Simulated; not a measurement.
NaLaHf₂O₆

Space group Fm-3m; the calculation finds a residual pressure of about −8 GPa at this fixed cell. The cell comes from a database of computed structures, not from a measurement.

Input

```
crystal:
  lattice:
    - [0.0, 4.10691839, 4.10691839]
    - [4.10691839, 0.0, 4.10691839]
    - [4.10691839, 4.10691839, 0.0]
  atoms:
    - { symbol: Na, position: [0.5, 0.5, 0.5] }
    - { symbol: La, position: [0.0, 0.0, 0.0] }
    - { symbol: Hf, position: [0.25, 0.25, 0.25] }
    - { symbol: Hf, position: [0.75, 0.75, 0.75] }
    - { symbol: O, position: [0.5, 0.5, 0.0] }
    - { symbol: O, position: [0.0, 0.0, 0.5] }
    - { symbol: O, position: [0.0, 0.5, 0.5] }
    - { symbol: O, position: [0.5, 0.0, 0.0] }
    - { symbol: O, position: [0.5, 0.0, 0.5] }
    - { symbol: O, position: [0.0, 0.5, 0.0] }
basis:
  ecutwfc: 500
  fft_grid_basis: typed
kpoints:
  mp_grid: { grid: [6, 6, 6] }
hamiltonian:
  xc: lda
scf:
  occupations: { method: gaussian, width: 0.05 }
output:
  forces: true
  stress: true
  eigenvalues: true
  bader: true
  write_density: true
  volumetric_format: npy
  elf: true
```

Launched as:

```sh
dft run input.yaml --threads 2 --pin off --max-ram 4096MiB --backend cpu --events-out ev --progress --plain --runs-dir out
```

The picture shows the conventional cell (a = 8.21 Å, b = 8.21 Å, c = 8.21 Å, α = 90.00°, β = 90.00°, γ = 90.00°).

Theory: DFT LDA, scalar-relativistic, plane waves, PAW.

**Predict the deformation density (crystal less neutral atoms): where will charge gather?**

Hf–O (2.05 Å): Δρ is +0.06 e/Å³ at the midpoint (inside or at the edge of a masked core, so read it with care).
Na–O (2.90 Å): Δρ is −0.014 e/Å³ at the midpoint, so little or no bond charge builds up halfway.
La–O (2.90 Å): Δρ is −0.009 e/Å³ at the midpoint, so little or no bond charge builds up halfway.
Hf–Na (3.56 Å): Δρ is −0.04 e/Å³ at the midpoint.
Over the whole cell, outside the masked cores, the largest gain lies at the edge of the masked core of O, and the largest loss lies at the edge of the masked core of Hf.
The rearranged charge, half the integral of |Δρ|, is about 0.27 e an atom.
Bader charges: Na +0.89, La +2.10, Hf +2.55 and O −1.35 e.

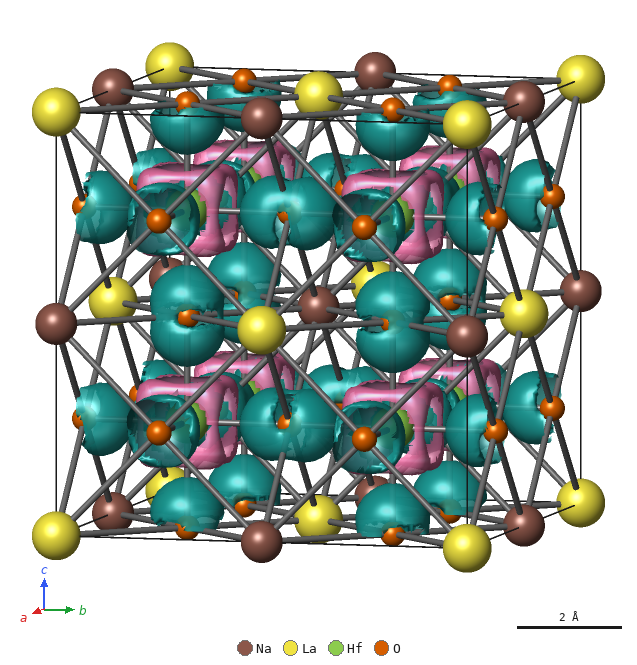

Computed deformation density: teal surfaces at +0.08 and pink ones at −0.08 e/Å³, in the conventional cell seen slightly off an axis (the regions close to the nuclei are left out).

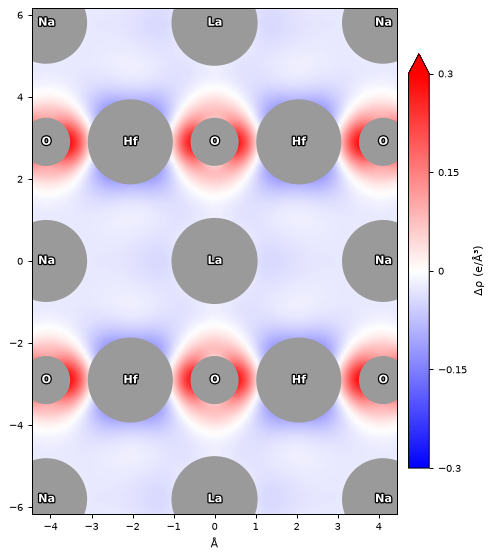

Computed deformation density: a map on the (110) plane of the conventional cell, with grey discs over the atomic cores.

Cores are masked to 1.0 Å (Na), 1.0 Å (La), 1.0 Å (Hf) and 0.6 Å (O).

Core electrons are frozen (PAW), so the fields are smoothed inside the atomic spheres.

Run time: the run behind this (10 atoms in its input) needed 38 s of wall time on 2 threads of Arm Neoverse V1, with a peak memory of 0.58 GiB. The host was shared, and the program was a development build.
